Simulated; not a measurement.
# C₃H₉FSi: one molecule under many settings, part 2 of 2

Gaussian basis; the settings change from run to run. The steps go on from the part before.

### Step 7. B97/cc-pVTZ-DK

Set apart from the defaults: charge +1, multiplicity 2, restricted open-shell orbitals, density fitting with def2-universal-jkfit, a point charge of 1.00 e beside it.

File in.yaml:

```yaml
crystal:
  periodic: [false, false, false]
  atoms:
    - {symbol: C, position_ang: [-1.684185, 0.556352, 0.162049]}
    - {symbol: Si, position_ang: [0.117796, 0.334474, -0.244088]}
    - {symbol: C, position_ang: [1.174329, 0.370788, 1.286838]}
    - {symbol: C, position_ang: [0.410017, -1.208698, -1.241357]}
    - {symbol: F, position_ang: [0.559495, 1.586890, -1.160084]}
    - {symbol: H, position_ang: [-1.852311, 1.488844, 0.706609]}
    - {symbol: H, position_ang: [-2.046180, -0.266289, 0.785179]}
    - {symbol: H, position_ang: [-2.291415, 0.581552, -0.746242]}
    - {symbol: H, position_ang: [1.031357, 1.301905, 1.840853]}
    - {symbol: H, position_ang: [2.234431, 0.287230, 1.034731]}
    - {symbol: H, position_ang: [0.921340, -0.458639, 1.953262]}
    - {symbol: H, position_ang: [0.129911, -2.098778, -0.670946]}
    - {symbol: H, position_ang: [1.463148, -1.304665, -1.517161]}
    - {symbol: H, position_ang: [-0.180435, -1.199966, -2.160943]}
basis:
  gaussian: {orbitals: cc-pVTZ-DK, fitting: {mean_field: def2-universal-jkfit}, point_charges: [{charge: 1.00, position_ang: [5.229, 0.493, 0.763]}]}
total_charge: 1
magnetization: {spin_polarized: false, initial_magnetization: 1}
hamiltonian: {xc: {name: B97}}
output: {forces: true}
```

On the command line:

```bash
dft run in.yaml --threads 4 --pin off --events-out ev --progress --plain --max-ram 10444MiB
```

Standard output (excerpt; [...] marks lines left out):

```text
Functional definition: B97
  name "B97"
  cite "Becke, J. Chem. Phys. 107, 8554 (1997) doi:10.1063/1.475007"
[...]
      + integral(e_c_pw_opposite_spin*poly(b97_u_opposite, cos0, cos1, cos2))
592 factors; integrals over basis functions are off by at most 9.5e-1 eV
[...]
mean field -13862.07843629 eV, -509.4219864794 hartree, gradient 1.1e-5 eV, S^2 0.750000; 4 other end points of the search recorded, 0 dependent functions left out
[...]
reference -13862.07846253 eV, -509.4219874437 hartree; 25, 24 occupied and 255, 256 virtual orbitals, 592 factors
Total energy: -13862.07846253 eV, -509.4219874437 hartree
Relativity: scalar
Atom 0 at    -1.684185     0.556352     0.162049 Å, force    -3.425131    -0.335103     0.085351 eV/Å
Atom 1 at     0.117796     0.334474    -0.244088 Å, force     2.870721     1.892725     0.821219 eV/Å
[...]
Atom 4 at     0.559495     1.586890    -1.160084 Å, force    -0.356296    -0.536279     0.156052 eV/Å
Atom 5 at    -1.852311     1.488844     0.706609 Å, force     0.923915     0.439008     0.038852 eV/Å
Atom 6 at    -2.046180    -0.266289     0.785179 Å, force     0.488990    -0.375416    -0.002119 eV/Å
Atom 7 at    -2.291415     0.581552    -0.746242 Å, force     0.307738    -0.070911    -0.319337 eV/Å
Atom 8 at     1.031357     1.301905     1.840853 Å, force     0.046904     0.074732     0.055795 eV/Å
Atom 9 at     2.234431     0.287230     1.034731 Å, force     0.050487     0.023711    -0.133906 eV/Å
Atom 10 at     0.921340    -0.458639     1.953262 Å, force     0.033305    -0.001474     0.060709 eV/Å
Atom 11 at     0.129911    -2.098778    -0.670946 Å, force    -0.223309     0.195637     0.353251 eV/Å
Atom 12 at     1.463148    -1.304665    -1.517161 Å, force     0.309418     0.742040     0.274882 eV/Å
Atom 13 at    -0.180435    -1.199966    -2.160943 Å, force    -0.109807     0.183219     0.013747 eV/Å
Dipole moment:    -0.834037    -0.601023     0.117960 e Å
```

It took 20 s on 4 threads of AMD EPYC 7B13, shared host; peak memory 0.76 GiB.

Largest force 3.535 eV/Å.

### Step 8. wB97/def2-mTZVPP

Options: unrestricted orbitals, finite nuclei, a point charge of 0.50 e beside it, the search for lower states set to off.

in.yaml, as its differences from that of step 7:

```diff
@@ -18,6 +18,6 @@
 basis:
-  gaussian: {orbitals: cc-pVTZ-DK, fitting: {mean_field: def2-universal-jkfit}, point_charges: [{charge: 1.00, position_ang: [5.229, 0.493, 0.763]}]}
-total_charge: 1
-magnetization: {spin_polarized: false, initial_magnetization: 1}
-hamiltonian: {xc: {name: B97}}
+  gaussian: {orbitals: def2-mTZVPP, nuclear_model: gaussian, point_charges: [{charge: 0.50, position_ang: [7.054, 0.297, 0.050]}]}
+magnetization: {spin_polarized: true, initial_magnetization: 0}
+hamiltonian: {xc: {name: wB97}}
+scf: {lower_state_search: off}
 output: {forces: true}
```

Same command.

Standard output (excerpt; [...] marks lines left out):

```text
Functional definition: wB97
  name "wB97"
  cite "Chai & Head-Gordon, J. Chem. Phys. 128, 084106 (2008) doi:10.1063/1.2834918"
  cite "Becke, J. Chem. Phys. 107, 8554 (1997) doi:10.1063/1.475007"
[...]
  # The coefficients of nought are those of the uniform gas.
[...]
      + integral(e_c_pw_opposite_spin*poly(b97_u_opposite, 1, cos1, cos2, cos3, cos4))
[...]
1470 factors; their error is unknown
513 factors; integrals over basis functions are off by at most 1.6e-5 eV
[...]
mean field -13856.63020425 eV, -509.2217676450 hartree, gradient 6.6e-6 eV, S^2 0.000000; 0 other end points of the search recorded, 0 dependent functions left out
[...]
reference -13856.63019426 eV, -509.2217672778 hartree; 25, 25 occupied and 128, 128 virtual orbitals, 1470 factors
Total energy: -13856.63019426 eV, -509.2217672778 hartree
[...]
Atom 6 at    -2.046180    -0.266289     0.785179 Å, force    -0.029922    -0.028669     0.025504 eV/Å
Atom 7 at    -2.291415     0.581552    -0.746242 Å, force    -0.025215     0.003654    -0.028875 eV/Å
Atom 8 at     1.031357     1.301905     1.840853 Å, force    -0.003128     0.033203     0.028894 eV/Å
Atom 9 at     2.234431     0.287230     1.034731 Å, force     0.055067    -0.006388    -0.000023 eV/Å
Atom 10 at     0.921340    -0.458639     1.953262 Å, force    -0.006211    -0.028788     0.031975 eV/Å
Atom 11 at     0.129911    -2.098778    -0.670946 Å, force    -0.012644    -0.042831     0.013029 eV/Å
Atom 12 at     1.463148    -1.304665    -1.517161 Å, force     0.043344    -0.026548    -0.035062 eV/Å
Atom 13 at    -0.180435    -1.199966    -2.160943 Å, force    -0.014243    -0.004729    -0.033231 eV/Å
Dipole moment:    -0.192386    -0.301271     0.216998 e Å
Checks for a lower state left out: stability, starts, cluster_reference, orbital_swaps, neighbouring_geometries, increment
```

Run time: 3.7 s. Hardware: 4 threads of AMD EPYC 7B13, shared host; peak memory 0.3 GiB.

Largest force 0.578 eV/Å, dipole 2.01 D, ⟨S²⟩ 0.000.

### Step 9. r2SCAN0/def2-SVPD

Set apart from the defaults: charge -1, multiplicity 2, D3(BJ) dispersion.

in.yaml, as its differences from that of step 8:

```diff
@@ -18,6 +18,5 @@
 basis:
-  gaussian: {orbitals: def2-mTZVPP, nuclear_model: gaussian, point_charges: [{charge: 0.50, position_ang: [7.054, 0.297, 0.050]}]}
-magnetization: {spin_polarized: true, initial_magnetization: 0}
-hamiltonian: {xc: {name: wB97}}
-scf: {lower_state_search: off}
-output: {forces: true}
+  gaussian: {orbitals: def2-SVPD}
+total_charge: -1
+magnetization: {spin_polarized: true, initial_magnetization: 1}
+hamiltonian: {xc: {name: r2SCAN0}, dispersion: d3bj}
```

Same command.

Standard output (excerpt; [...] marks lines left out):

```text
Warning: the engine holds no damping parameters fitted to this dispersion correction and functional, so the run takes those fitted to r2scan0 beside the three-body term, which d3bj leaves out (hamiltonian.dispersion, under Limitations)
Functional definition: r2SCAN0
  name "r2SCAN0"
  cite "Bursch, Neugebauer, Ehlert & Grimme, J. Chem. Phys. 156, 134105 (2022) doi:10.1063/5.0086040"
  cite "Furness, Kaplan, Ning, Perdew & Sun, J. Phys. Chem. Lett. 11, 8208 (2020) doi:10.1021/acs.jpclett.0c02405"
  cite "Furness, Kaplan, Ning, Perdew & Sun, J. Phys. Chem. Lett. 11, 9248 (2020) doi:10.1021/acs.jpclett.0c03077"
  parent r2scan
[...]
1513 factors; their error is unknown
[...]
mean field -13842.46965007 eV, -508.7013768771 hartree, gradient 3.8e-5 eV, S^2 0.750574; 4 other end points of the search recorded, 0 dependent functions left out
reference -13842.46966658 eV, -508.7013774841 hartree; 26, 25 occupied and 153, 154 virtual orbitals, 1513 factors
Total energy: -13842.56401487 eV, -508.7048447195 hartree
```

It took 11 s on 4 threads of AMD EPYC 7B13, shared host; peak memory 0.68 GiB.

⟨S²⟩ 0.751.

### Step 10. RPBE/STO-3G

in.yaml, as its differences from that of step 9:

```diff
@@ -18,5 +18,4 @@
 basis:
-  gaussian: {orbitals: def2-SVPD}
-total_charge: -1
-magnetization: {spin_polarized: true, initial_magnetization: 1}
-hamiltonian: {xc: {name: r2SCAN0}, dispersion: d3bj}
+  gaussian: {orbitals: STO-3G}
+hamiltonian: {xc: {name: RPBE}}
+output: {forces: true}
```

Same command.

Standard output (excerpt; [...] marks lines left out):

```text
Functional definition: RPBE
  name "RPBE"
  cite "Hammer, Hansen & Nørskov, Phys. Rev. B 59, 7413 (1999) doi:10.1103/PhysRevB.59.7413"
  cite "Perdew, Burke & Ernzerhof, Phys. Rev. Lett. 77, 3865 (1996) doi:10.1103/PhysRevLett.77.3865"
[...]
503 factors; integrals over basis functions are off by at most 5.0e-5 eV
[...]
mean field -13684.60904199 eV, -502.9001065321 hartree, gradient 1.8e-5 eV, S^2 0.000000; 0 other end points of the search recorded, 0 dependent functions left out
[...]
reference -13684.60906807 eV, -502.9001074904 hartree; 25, 25 occupied and 13, 13 virtual orbitals, 503 factors
Total energy: -13684.60906807 eV, -502.9001074904 hartree
Atom 0 at    -1.684185     0.556352     0.162049 Å, force    -0.210805    -0.203249     0.190633 eV/Å
Atom 1 at     0.117796     0.334474    -0.244088 Å, force    -0.083963    -0.237629     0.173665 eV/Å
[...]
Atom 4 at     0.559495     1.586890    -1.160084 Å, force     0.507287     1.438270    -1.051902 eV/Å
Atom 5 at    -1.852311     1.488844     0.706609 Å, force    -0.132921     0.382408     0.236081 eV/Å
Atom 6 at    -2.046180    -0.266289     0.785179 Å, force    -0.254814    -0.292980     0.260022 eV/Å
Atom 7 at    -2.291415     0.581552    -0.746242 Å, force    -0.310369     0.015927    -0.350789 eV/Å
Atom 8 at     1.031357     1.301905     1.840853 Å, force    -0.020775     0.375229     0.280099 eV/Å
Atom 9 at     2.234431     0.287230     1.034731 Å, force     0.465062    -0.034602    -0.045703 eV/Å
Atom 10 at     0.921340    -0.458639     1.953262 Å, force    -0.024619    -0.307736     0.350701 eV/Å
Atom 11 at     0.129911    -2.098778    -0.670946 Å, force    -0.085523    -0.435183     0.147183 eV/Å
Atom 12 at     1.463148    -1.304665    -1.517161 Å, force     0.434983    -0.096016    -0.145305 eV/Å
Atom 13 at    -0.180435    -1.199966    -2.160943 Å, force    -0.228814    -0.053687    -0.405501 eV/Å
Dipole moment:    -0.038179    -0.108297     0.079215 e Å
```

Run time: 0.6 s. Hardware: 4 threads of AMD EPYC 7B13, shared host.

Largest force 1.853 eV/Å, dipole 0.67 D.

### Step 11. All runs side by side

| level | charge | multiplicity | geometry | functions | energy (eV) | time |
| --- | --- | --- | --- | --- | --- | --- |
| SPW92/STO-3G | 1 | 2 | shaken | 38 | -13595.360 | 0.85 s |
| r2SCAN50/6-31G | 0 | 1 | relaxed | 67 | -13847.069 | 7 s |
| PBE/cc-pVDZ | 0 | 3 | relaxed | 119 | -13835.719 | 20 s |
| r2SCAN/def2-mTZVP | 0 | 1 | shaken | 125 | -13853.031 | 1.7 s |
| PBE/def2-TZVPD | 0 | 1 | relaxed | 275 | -13846.672 | 2.9 s |
| B97/cc-pVTZ-DK | 1 | 2 | relaxed, point charge | 280 | -13862.078 | 20 s |
| wB97/def2-mTZVPP | 0 | 1 | relaxed, point charge | 153 | -13856.630 | 3.7 s |
| r2SCAN0/def2-SVPD | -1 | 2 | relaxed | 179 | -13842.564 | 11 s |
| RPBE/STO-3G | 0 | 1 | relaxed | 38 | -13684.609 | 0.6 s |

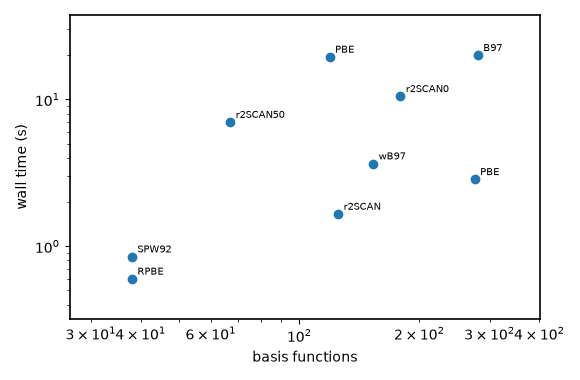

Wall time against the number of basis functions (shared host).

### Step 12. Summary of results

The summary covers parts 1 to 2.

| quantity | value |
| --- | --- |
| runs | 9 |
| quickest | RPBE/STO-3G, 0.6 s |
| slowest | B97/cc-pVTZ-DK, 20 s |
| spread of total energies, same state and geometry | 162.5 eV |
| dipole, same state and geometry | 0.67 to 2.63 D |

What this shows: B97/cc-pVTZ-DK took 33 times as long as RPBE/STO-3G. The jobs differ in tasks and options as well as level. The totals spread over 162 eV; they can't be compared across methods or bases. At the PBE0-D4/def2-TZVP geometry and in the same state, the sound runs without point charges leave forces up to 2.89 eV/Å (r2SCAN50/6-31G). At that geometry and state the dipole changes by 293 % between the lowest and highest value.
